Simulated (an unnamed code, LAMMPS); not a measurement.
**Glassy 60SiO2-40Na2O (mol %) (195 atoms): a single point**

Aim: energy, forces, charges and density of states of glassy 60SiO2-40Na2O (mol %) (195 atoms) at a fixed geometry.

Calculated with the unnamed code; Kohn-Sham DFT, r2SCAN, PAW (set soft_2), plane waves.

## (1) The structure

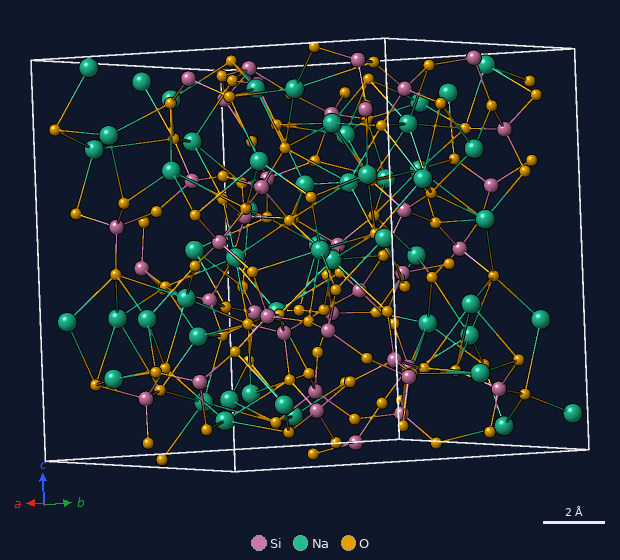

The cell as given, slightly off an axis (silicon pink, sodium teal, oxygen orange). Some periodic images of atoms are drawn too.

The cell holds 195 atoms: 39 Si, 52 Na and 104 O. Its edges and angles: a = 13.299 Å, b = 13.299 Å, c = 13.299 Å, α = 90.0°, β = 90.0°, γ = 90.0°. 195 atoms (39 Si, 52 Na, 104 O) placed at random at 2.79 g/cm³, melted at 4000 K for 10 ps at fixed volume with the Morse and Coulomb pair potential with partial charges (Pedone, Malavasi, Menziani, Cormack and Segre, J. Phys. Chem. B 110, 11780 (2006)). Quenched from 4000 K to 300 K at 20 K/ps and fixed volume, held 5 ps.

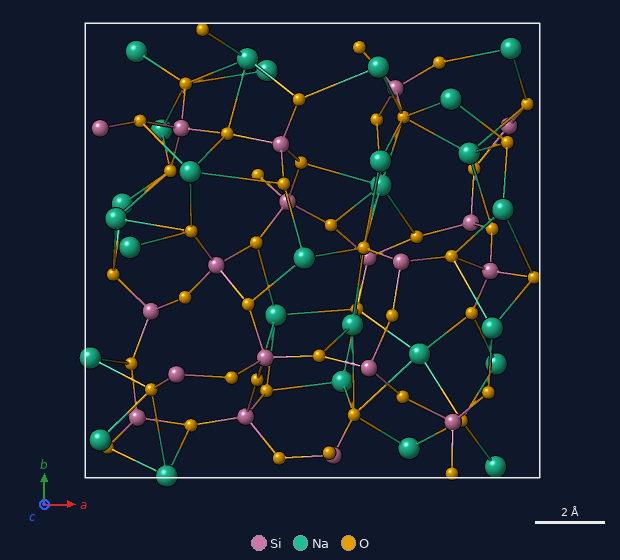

A slice 6 Å thick through the middle of the cell.

What the set-up can't give: The quench rate of 20 K/ps is orders of magnitude faster than experiment, which tends to freeze in extra defects. The starting topology of bonds comes from the classical model, and needn't be the one that DFT or experiment would give. The Brillouin zone is sampled at Γ only, in a cell whose shortest periodic width is 13 Å.

## (2) How the cell was made

A classical potential makes the cell.

This step: classical MD, Morse and Coulomb pair potential with partial charges (Pedone, Malavasi, Menziani, Cormack and Segre, J. Phys. Chem. B 110, 11780 (2006)) (LAMMPS 22 Jul 2025 - Update 4).

in.lmp reads:

```
# melt-quench of Si39Na52O104
units metal
atom_style charge
boundary p p p
region box block 0 13.2989 0 13.2989 0 13.2989
create_box 3 box
mass 1 28.0850   # Si
mass 2 22.9898   # Na
mass 3 15.9990   # O
create_atoms 1 random 39 160387 NULL overlap 1.5 maxtry 2000
create_atoms 2 random 52 160394 NULL overlap 1.5 maxtry 2000
create_atoms 3 random 104 160401 NULL overlap 1.5 maxtry 2000
pair_style hybrid/overlay pedone 5.5 coul/long 8.0
pair_coeff * * coul/long
pair_coeff 1 3 pedone 0.340554 2.006700 2.100000 1   # Si-O
pair_coeff 2 3 pedone 0.023363 1.763867 3.006315 5   # Na-O
pair_coeff 3 3 pedone 0.042395 1.379316 3.618701 22   # O-O
set type 1 charge 2.4
set type 2 charge 0.6
set type 3 charge -1.2
kspace_style pppm 1.0e-4
neigh_modify delay 0 every 1 check yes
thermo_style custom step time temp pe press density
thermo_modify norm yes
timestep 0.002
thermo 100
min_style cg
minimize 1e-4 1e-4 200 2000
reset_timestep 0
velocity all create 4000 160388 mom yes dist gaussian
fix lim all nve/limit 0.05
fix lan all langevin 4000 4000 0.2 160389 zero yes
thermo 500
run 1000 post no
# [... 7 lines left out ...]
fix md all nvt temp 4000 300 0.2
run 92500 post no
unfix md
thermo 1250
fix md all nvt temp 300 300 0.2
run 2500 post no
unfix md
write_dump all custom glass.dump id type xs ys zs modify sort id
```

Command:

```
lmp -in in.lmp -log none -nocite
```

Numbers of over 12 decimals in the logs are rounded to 6 here.

Log:

```text
LAMMPS (22 Jul 2025 - Update 4)
Created orthogonal box = (0 0 0) to (13.2989 13.2989 13.2989)
Created 39 atoms
Created 52 atoms
Created 104 atoms
PPPM initialization ...
  G vector (1/distance) = 0.38463601
  grid = 15 15 15
  estimated relative force accuracy = 4.4817937e-05
   Step          Time           Temp          PotEng         Press         Density
         0   0              0             -0.2453082      741281.81      2.7919865
        96   0.192          0             -12.055651      26756.942      2.7919865
96 steps with 195 atoms
Minimization stats:
  Stopping criterion = energy tolerance
  Energy initial, next-to-last, final =
    -0.245308197948533  -12.0544796492307  -12.0556508266039
  Force two-norm initial, final = 397.32901 3.263131
  Iterations, force evaluations = 96 127
   Step          Time           Temp          PotEng         Press         Density
[... 7 lines left out ...]
      2499   4.998          3846.8353     -11.579371      105865.15      2.7919865
      3332   6.664          3839.3543     -11.511304      111128.51      2.7919865
      4165   8.33           3792.067      -11.554751      133949.25      2.7919865
      4998   9.996          3841.7196     -11.604763      108190.18      2.7919865
      5831   11.662         3847.402      -11.563307      106054.62      2.7919865
[... 1 line left out ...]
5000 steps with 195 atoms
   Step          Time           Temp          PotEng         Press         Density
[... 12 lines left out ...]
92500 steps with 195 atoms
   Step          Time           Temp          PotEng         Press         Density
     98500   197            336.93056     -12.139657      23865.779      2.7919865
     98750   197.5          291.50608     -12.142866      17936.671      2.7919865
    100000   200            287.35524     -12.144688      22834.772      2.7919865
    101000   202            283.28003     -12.145545      21938.967      2.7919865
2500 steps with 195 atoms
```

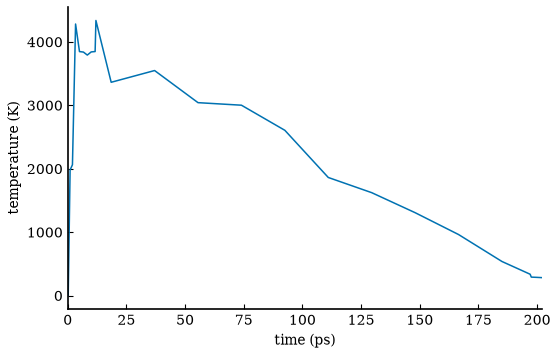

Temperature, plotted against time.

## (3) Plane-wave single point

The electrons are solved once, with the atoms held.

input.yaml reads:

```yaml
crystal:
  lattice:
    - [13.2989, 0.0, 0.0]
    - [0.0, 13.2989, 0.0]
    - [0.0, 0.0, 13.2989]
  atoms:
    - { symbol: Si, position: [0.42628, 0.9427, 0.96951] }
    - { symbol: Si, position: [0.84905, 0.56085, 0.33456] }
    - { symbol: Si, position: [0.28891, 0.46726, 0.53254] }
    - { symbol: Si, position: [0.69544, 0.47517, 0.66532] }
    - { symbol: Si, position: [0.54622, 0.04901, 0.48995] }
    - { symbol: Si, position: [0.16636, 0.09682, 0.91874] }
    - { symbol: Si, position: [0.94483, 0.4127, 0.93291] }
    - { symbol: Si, position: [0.62334, 0.84942, 0.89227] }
    - { symbol: Si, position: [0.35339, 0.13441, 0.41071] }
    - { symbol: Si, position: [0.39632, 0.26386, 0.61176] }
    - { symbol: Si, position: [0.89167, 0.45485, 0.52413] }
    - { symbol: Si, position: [0.03312, 0.76877, 0.67097] }
    - { symbol: Si, position: [0.73709, 0.14948, 0.1543] }
    - { symbol: Si, position: [0.14499, 0.36638, 0.37165] }
    - { symbol: Si, position: [0.29008, 0.90725, 0.14933] }
    - { symbol: Si, position: [0.21146, 0.76902, 0.50852] }
    - { symbol: Si, position: [0.11463, 0.13224, 0.38707] }
    - { symbol: Si, position: [0.29267, 0.39059, 0.17116] }
    - { symbol: Si, position: [0.65812, 0.58782, 0.10279] }
    - { symbol: Si, position: [0.62319, 0.48475, 0.30328] }
    - { symbol: Si, position: [0.83544, 0.83422, 0.95951] }
    - { symbol: Si, position: [0.80641, 0.93013, 0.1643] }
    - { symbol: Si, position: [0.44501, 0.5802, 0.02936] }
    - { symbol: Si, position: [0.26633, 0.93657, 0.79578] }
    - { symbol: Si, position: [0.32622, 0.25411, 0.98344] }
    - { symbol: Si, position: [0.93264, 0.77449, 0.28502] }
    - { symbol: Si, position: [0.62468, 0.24107, 0.69576] }
    - { symbol: Si, position: [0.43094, 0.73335, 0.60091] }
    - { symbol: Si, position: [0.50269, 0.36917, 0.93321] }
    - { symbol: Si, position: [0.80926, 0.12253, 0.58216] }
    - { symbol: Si, position: [0.96962, 0.42704, 0.17476] }
    - { symbol: Si, position: [0.16783, 0.39816, 0.86566] }
    [... 157 atom lines left out ...]
    - { symbol: O, position: [0.49166, 0.41446, 0.82983] }
    - { symbol: O, position: [0.51226, 0.81733, 0.19972] }
    - { symbol: O, position: [0.88441, 0.32748, 0.87809] }
    - { symbol: O, position: [0.31277, 0.75711, 0.57151] }
    - { symbol: O, position: [0.25976, 0.33375, 0.91766] }
    - { symbol: O, position: [0.47508, 0.69345, 0.48866] }
kpoints:
  mp_grid: { grid: [1, 1, 1] }
hamiltonian:
  xc: r2scan
scf:
  occupations: { method: fixed }
output:
  forces: true
  stress: true
  populations: true
  dos:
    method: { smearing: { sigma: 0.1 } }
    de: 0.1
    projected: { site_lists: { Na: [Na], O: [O], Si: [Si] } }
  eigenvalues: true
  write_density: true
  write_potential: true
  volumetric_format: npy
```

Command:

```
dft run input.yaml --threads 8 --pin off --max-ram 15872MiB --backend cpu --events-out ev --progress --plain --runs-dir out
```

Log:

```text
Engine: dft, aarch64-unknown-linux-gnu
Pseudopotentials: kind: paw
Pseudopotential: Si, paw, valence charge 4, recommended cutoff 500 eV (meta_gga), Si.paw
Pseudopotential: Na, paw, valence charge 9, recommended cutoff 500 eV (meta_gga), Na.paw
Pseudopotential: O, paw, valence charge 6, recommended cutoff 500 eV (meta_gga), O.paw
Functional definition: r2SCAN
  parameter k0 = 0.174
  parameter k1 = 0.065
  parameter a1 = 4.9479
  exchange = r2scan_x(k0 = k0, k1 = k1, a1 = a1)
  correlation = r2scan_c
Crystal: 195 atoms, lattice volume = 2352.053 Å³
Basis set: ecut = 500 eV, 59757 PW (Γ), exchange–correlation on 400×400×400 points (64 copies of the dense FFT grid, shifted against one another)
Bands: 819, of which v1, the nominal top of the filled ones, is band 624 counted from 1 (623 counted from 0)
Symmetry: 1 space group operations
Space group: P1 (ITA 1), of the structure as read, at distance tolerance 1.3e-4 Å
k-points: 1
Non-local potential: Si, projectors of the file, l = 0: 2, l = 1: 2, l = 2: 2
Non-local potential: Na, projectors of the file, l = 0: 3, l = 1: 2, l = 2: 1
Non-local potential: O, projectors of the file, l = 0: 2, l = 1: 2, l = 2: 1
PAW form: soft (Blöchl's): semilocal exchange-correlation on the pseudo side does not see the compensation charge
PAW frozen core: Si, regenerated for the run's functional (the file was generated under x = pbe(κ = 0.804, μ = 0.219515), c = pbe(β = 0.066725))
PAW frozen core: Na, regenerated for the run's functional (the file was generated under x = pbe(κ = 0.804, μ = 0.219515), c = pbe(β = 0.066725))
PAW frozen core: O, regenerated for the run's functional (the file was generated under x = pbe(κ = 0.804, μ = 0.219515), c = pbe(β = 0.066725))
PAW one-centre angular grid: Si, 302 points (default); XC on 160 Gauss nodes
PAW one-centre angular grid: Na, 302 points (default); XC on 339 of its mesh's 2595 points in the sphere
PAW one-centre angular grid: O, 302 points (default); XC on 160 Gauss nodes
Initial density: superposition of atomic densities (neutral atoms: chi_scale 0, normalization atom), corrected by the library's trained network
Initial wavefunctions: pseudopotential atomic-orbital guess
Functional: x = r2scan, c = r2scan; τ floored in thin density (d = 2e-4 eV/Å³)
SCF iter   1: F=—  HF=-161664.498370 eV  |F-HF|=—  |Δ(HF+E_count)|=         —  Δρ=8.99e-3  dr2=1.75e0  dr2_τ=1.28e1  ethr=1.77e-3  ⟨swp⟩=5.0  Hψ=2745  notcnv=0  defer=193
preconditioner: auto → Resta (q_TF=auto, 2.455 Å⁻¹)  ε∞=2.5  [insulator: Δε(μ)=3.605 eV  Ē_g=21.277 eV  n_scr=586 (ndim 8)  ℏωp=25.9 eV  f_vac=0.089  ε∞_Penn≈2.5]
SCF iter   2: F=—  HF=-161668.993152 eV  |F-HF|=—  |Δ(HF+E_count)|=    4.49e0  Δρ=4.74e-3  dr2=3.63e-1  dr2_τ=4.29e-2  ethr=1.40e-4  ⟨swp⟩=2.0  Hψ=1514  notcnv=0  defer=193
SCF iter   3: F=—  HF=-161668.950757 eV  |F-HF|=—  |Δ(HF+E_count)|=   4.24e-2  Δρ=1.28e-3  dr2=3.45e-2  dr2_τ=4.09e-3  ethr=2.91e-5  ⟨swp⟩=3.0  Hψ=946  notcnv=0  defer=193
SCF iter   4: F=—  HF=-161668.948043 eV  |F-HF|=—  |Δ(HF+E_count)|=   2.71e-3  Δρ=5.22e-4  dr2=4.84e-3  dr2_τ=8.33e-4  ethr=2.76e-6  ⟨swp⟩=2.0  Hψ=996  notcnv=0  defer=193
SCF iter   5: F=—  HF=-161668.947449 eV  |F-HF|=—  |Δ(HF+E_count)|=   5.94e-4  Δρ=1.41e-4  dr2=4.41e-4  dr2_τ=4.77e-5  ethr=3.87e-7  ⟨swp⟩=2.0  Hψ=1292  notcnv=0  defer=193
SCF iter   6: F=—  HF=-161668.947590 eV  |F-HF|=—  |Δ(HF+E_count)|=   1.41e-4  Δρ=5.99e-5  dr2=6.23e-5  dr2_τ=9.44e-6  ethr=3.53e-8  ⟨swp⟩=2.0  Hψ=1044  notcnv=0  defer=191
SCF iter   7: F=—  HF=-161668.942519 eV  |F-HF|=—  |Δ(HF+E_count)|=   5.07e-3  Δρ=1.55e-5  dr2=4.56e-6  dr2_τ=5.85e-7  ethr=5.00e-9  ⟨swp⟩=2.0  Hψ=1044  notcnv=0  defer=191
SCF iter   8: F=—  HF=-161668.942521 eV  |F-HF|=—  |Δ(HF+E_count)|=   1.86e-6  Δρ=6.96e-6  dr2=8.79e-7  dr2_τ=1.36e-7  ethr=3.65e-10  ⟨swp⟩=2.0  Hψ=1044  notcnv=0  defer=191
SCF iter   9: F=-161668.942521 eV  HF=-161668.942521 eV  |F-HF|=1.32e-8  |Δ(HF+E_count)|=   2.09e-8  Δρ=1.66e-6  dr2=4.81e-8  dr2_τ=6.71e-9  ethr=8.01e-12  ⟨swp⟩=17.0  Hψ=7158  notcnv=0
SCF 1 converged in 9 iterations: F = -161668.942521 eV  dr2 = 4.81e-8
  greatest PAW one-centre occupation: 1.000 electrons in one spin orbital (limit 2), on the Na atom at site 72 (counted from 0), in its partial waves of l = 0
SCF converged after 9 iterations
Free energy (F): -161668.942521 eV
Harris-Foulkes:  -161668.942521 eV  (|F-HF|=1.32e-8)
Internal energy: -161668.942521 eV  (E = F + TS)
E sigma→0 (E₀):  -161668.942521 eV
Fermi energy:    4.704246 eV
--- Per-component energies (eV) ---
  E_band       = -13388.410776
  E_kinetic    = 26857.742451
  E_local      = -108183.626367  (includes V_loc(G=0)·N_el)
  E_nonlocal   = 11909.979379
  E_hartree    = 38922.585851
  E_xc         = -11732.549133
  E_vxc        = -16104.372713  (∫ρ·V_xc dr)
  E_paw        = -50915.004259  (= ΣΔE_a)
  E_vpaw       = -6803.735893  (= ΣTr[D̂ρ^β])
  E_aug_tail   = 0.109635  (compensation charges beyond the density's cutoff)
  E_vtau       = 1090.316760  (kinetic-family band-sum trace: ∫τ·v_τ [+ j·A + Jᵃ·Aᵃ] dr)
  E_ewald      = -68520.511439
  E_core_change = -7.668640  (= ΣΔE_core)
  E_smearing   = -0.000000  (= −TS)
  E_closure    = 0.000000  (closes the sum)
  Σ components = -161668.942521   (vs F -161668.942521, Δ=0.00e0)
--- Forces (eV/Å), atoms counted from 1 ---
  atom   1  Si    -0.57815490     0.49638249    -1.89687891
  atom   2  Si    -1.84689396    -0.80969367    -0.42940557
  atom   3  Si     0.88908034    -0.57619765     0.33372111
  atom   4  Si     0.56621735    -0.91909257    -1.72096905
  atom   5  Si    -1.50499832    -2.13014979     1.15222667
  atom   6  Si     1.89127877     4.43537852    -2.48310704
  atom   7  Si     1.03093313    -0.60312338     2.41827818
  atom   8  Si    -0.49981309     3.41276693     0.49002959
  atom   9  Si     0.96960863     1.66552539     0.48874269
  atom  10  Si    -0.64318858     1.95991402     1.99798791
  atom  11  Si    -1.27448884    -0.71185817     1.15156905
  atom  12  Si    -0.61465388     1.46432943    -1.78445489
  atom  13  Si    -1.34926812    -0.24281662     2.36706288
  atom  14  Si     0.96466917     0.41908656    -1.36291169
[...]
atom 194  O     -0.07318026    -0.04102624     0.27685279
  atom 195  O      0.80505986    -0.25814913     0.23724655
  max |Σ_I F_I| component: 4.32e-4 eV/Å
--- Stress (GPa, compression-positive) ---
        6.391270      -0.023641       1.072495
       -0.023640       6.379638      -0.103536
        1.072495      -0.103537       5.846387
  P = ⅓ Tr σ = 6.2058 GPa (62.058 kbar)
--- Band table (eV) ---
  k-point 0: bands = ["-49.6114", "-49.3787", "-49.3509", "-49.1067", [... 803 levels ...], "16.2211", "16.2319", "16.2838", "16.3094", "16.3312", "16.3528", "16.4094", "16.4142", "16.4296", "16.4500", "16.4603", "16.4719"]
--- Löwdin populations: 195 sites ---
  site symbol       q [e]
     0     Si      2.2581
     1     Si      2.2060
     2     Si      2.2631
[...]
194      O      6.8508
  spilling = 0.008853 (of n_electrons = 1248.000000)
```

Run time: 96 s. Hardware: 8 threads of Arm Neoverse V2, shared host; peak memory 8.1 GiB.

Reading the cycles: dr2 is the Hartree energy of the density residual (eV), the measure of convergence; HF is the Harris–Foulkes estimate of the energy, which meets the free energy F at convergence.

Read from the output:

```yaml
free_energy: -161668.9425 eV
free_energy_per_atom: -829.0715 eV/atom
scf_cycles: 9
pressure: 6.206 GPa
r_m_s_force_component: 1.269 eV/Å
longest_force: 5.424 eV/Å
fermi_energy: 4.704 eV
spacing_of_highest_filled_and_lowest_empty_level: 3.283 eV
spilling_of_the_projection: 0.008853
```

Neighbours are counted within 2.88 Å (O-Na), 2.12 Å (O-Si).

Length of the force by element and coordination:

```tsv
element	coordination	atoms	mean length of the force (eV/Å)	spread	least	most
Na	all	52	0.924	0.391	0.140	1.85
Na	4	19	0.983	0.379	0.140	1.66
Na	5	24	0.860	0.415	0.246	1.85
Na	6	7	0.935	0.239	0.618	1.29
Na	7	2	1.09	0.469	0.619	1.56
O	all	104	1.98	1.15	0.186	5.08
O	2	12	1.41	0.672	0.289	2.49
O	3	30	1.64	0.935	0.186	4.66
O	4	26	2.11	0.876	0.556	4.26
O	5	26	2.50	1.48	0.200	5.08
O	6	10	2.05	1.14	0.324	4.38
Si	all	39	2.80	0.990	0.922	5.42
```

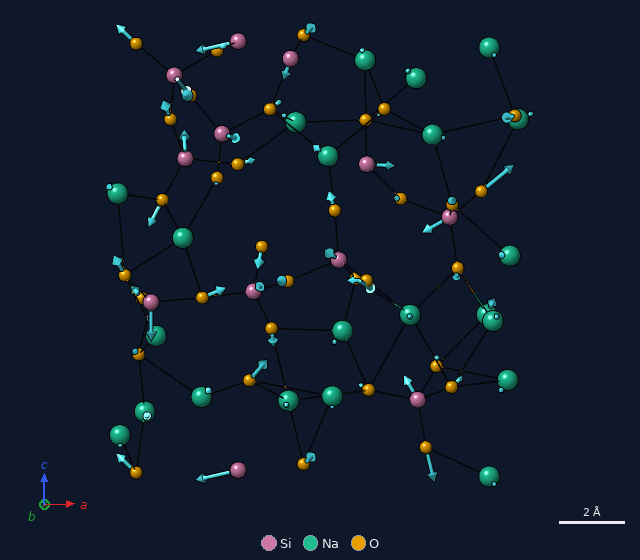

Forces as arrows; the longest in the cell is 5.42 eV/Å. Drawn is a slice 4 Å thick, seen along the normal of the ac plane. Bonds to atoms that aren't drawn are left out.

Löwdin charges by element and coordination (they lack the spilled electrons, 0.057 e an atom on average):

```tsv
element	coordination	atoms	mean charge (e)	spread	least	most
Na	all	52	0.799	0.011	0.774	0.828
Na	4	19	0.796	0.0114	0.774	0.819
Na	5	24	0.802	0.0106	0.784	0.828
Na	6	7	0.802	0.0094	0.787	0.816
Na	7	2	0.795	0.0067	0.788	0.802
O	all	104	-0.943	0.0898	-1.07	-0.810
O	2	12	-0.842	0.0153	-0.864	-0.810
O	3	30	-0.875	0.0534	-1.01	-0.824
O	4	26	-0.947	0.0769	-1.06	-0.845
O	5	26	-1.02	0.0433	-1.07	-0.880
O	6	10	-1.05	0.0159	-1.07	-1.02
Si	all	39	1.73	0.0505	1.61	1.84
```

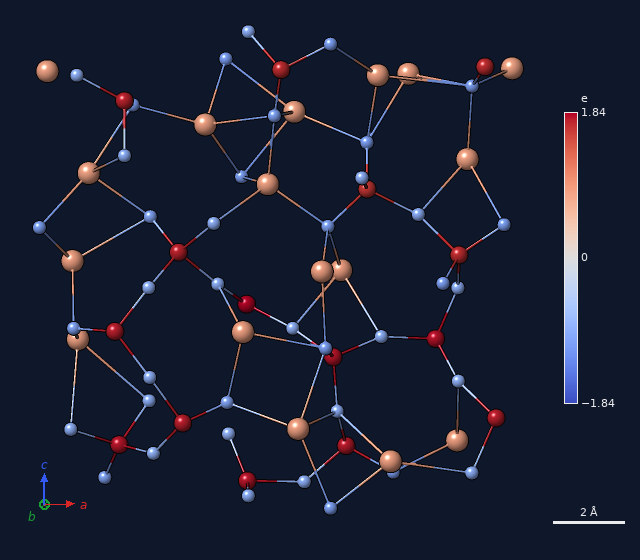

Atoms coloured by Löwdin charge. Drawn is a slice 4 Å thick, seen along the normal of the ac plane. Bonds to atoms that aren't drawn are left out.

Density of states as counts of states in windows of 1 eV (from the Fermi level), total and the larger projections:

```tsv
from (eV)	to (eV)	total	O p	Si p	O s
-18	-17	33.1	0.5	4.5	26.4
-17	-16	1.1	0.0	0.2	0.9
-16	-12	0.0	0.0	0.0	0.0
-12	-11	0.2	0.2	0.0	0.0
-11	-10	10.4	7.1	0.6	0.5
-10	-9	16.8	11.7	1.4	0.8
-9	-8	24.6	17.8	2.9	1.0
-8	-7	30.2	22.8	5.0	0.7
-7	-6	23.7	18.2	4.2	0.4
-6	-5	58.6	47.6	5.6	2.8
-5	-4	91.7	77.6	6.4	3.4
-4	-3	106.1	95.1	4.1	2.1
-3	-2	113.2	105.5	2.7	1.1
-2	-1	104.4	99.3	1.8	0.5
-1	0	43.2	41.4	0.6	0.2
0	1	0.9	0.9	0.0	0.0
1	3	0.0	0.0	0.0	0.0
3	4	3.7	0.3	0.1	0.7
4	5	8.6	0.9	0.3	1.2
```

With fixed occupations the program's Fermi level is the highest filled level; weight inside the gap is the broadening of levels at its edges.

Between -26 and -18 eV lie 486 more states.

The stored curve holds about 1144 of the 1248 electrons; the rest, give or take the few that broadening carries across the Fermi level, lie in deeper levels below its range.

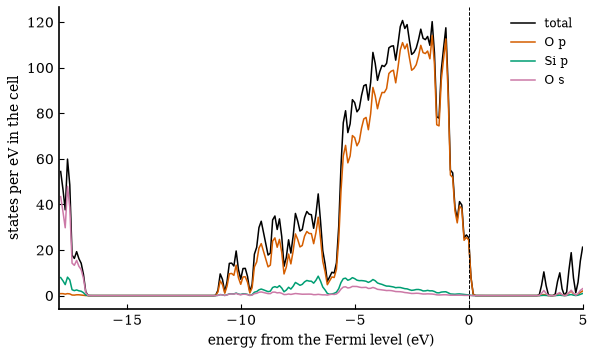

Total and projected density of states, with the broadening of the input.

The levels nearest the highest filled one (over half full), pooled over k-points and spins:

```tsv
level less the highest filled one (eV)	occupation
-0.325	2
-0.312	2
-0.211	2
-0.0996	2
-0.0552	2
0	2
3.28	0
3.96	0
4.44	0
4.50	0
4.87	0
4.99	0
```

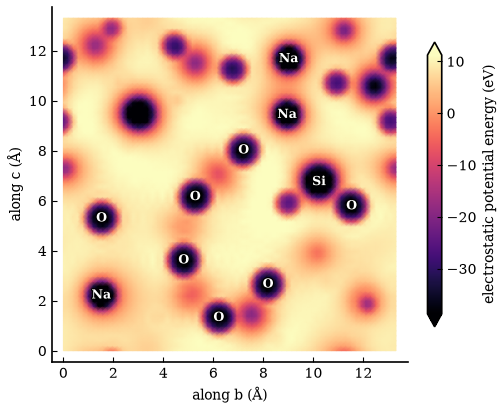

Electrostatic potential energy in the bc plane at fractional x = 0.224, with atoms of Si and Na and O within 0.2 Å of it. With pseudopotentials it is smooth inside the atoms' cores, unlike the true potential.

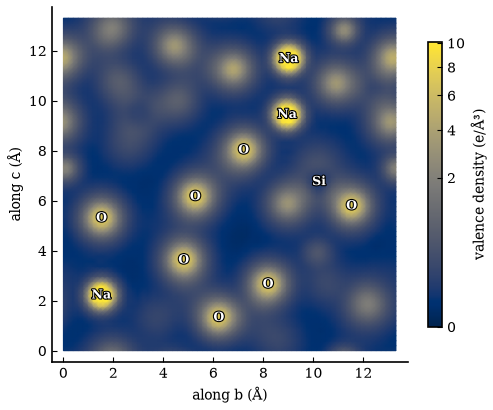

Valence density in the bc plane at fractional x = 0.224, with atoms of Si and Na and O within 0.2 Å of it. It is the smooth field of the valence electrons, not physical close to the nuclei. The colour scale is stretched toward low values.

Mean Löwdin charges: Na +0.80, O -0.94, Si +1.73 e (they miss 0.89 % of the electrons, so they add up to more than the cell's charge).

(Part 1 of 2 ends here.)

[Logs are printed without paths, hosts, clocks, repeated set-up lines and the standing remarks that a program may print on its own settings, such as how far it seeks lower states.]

[Hosts, paths, dates, database ids (printed as entryN), source tags and the programs' standing remarks are cut or masked in the printed files.]
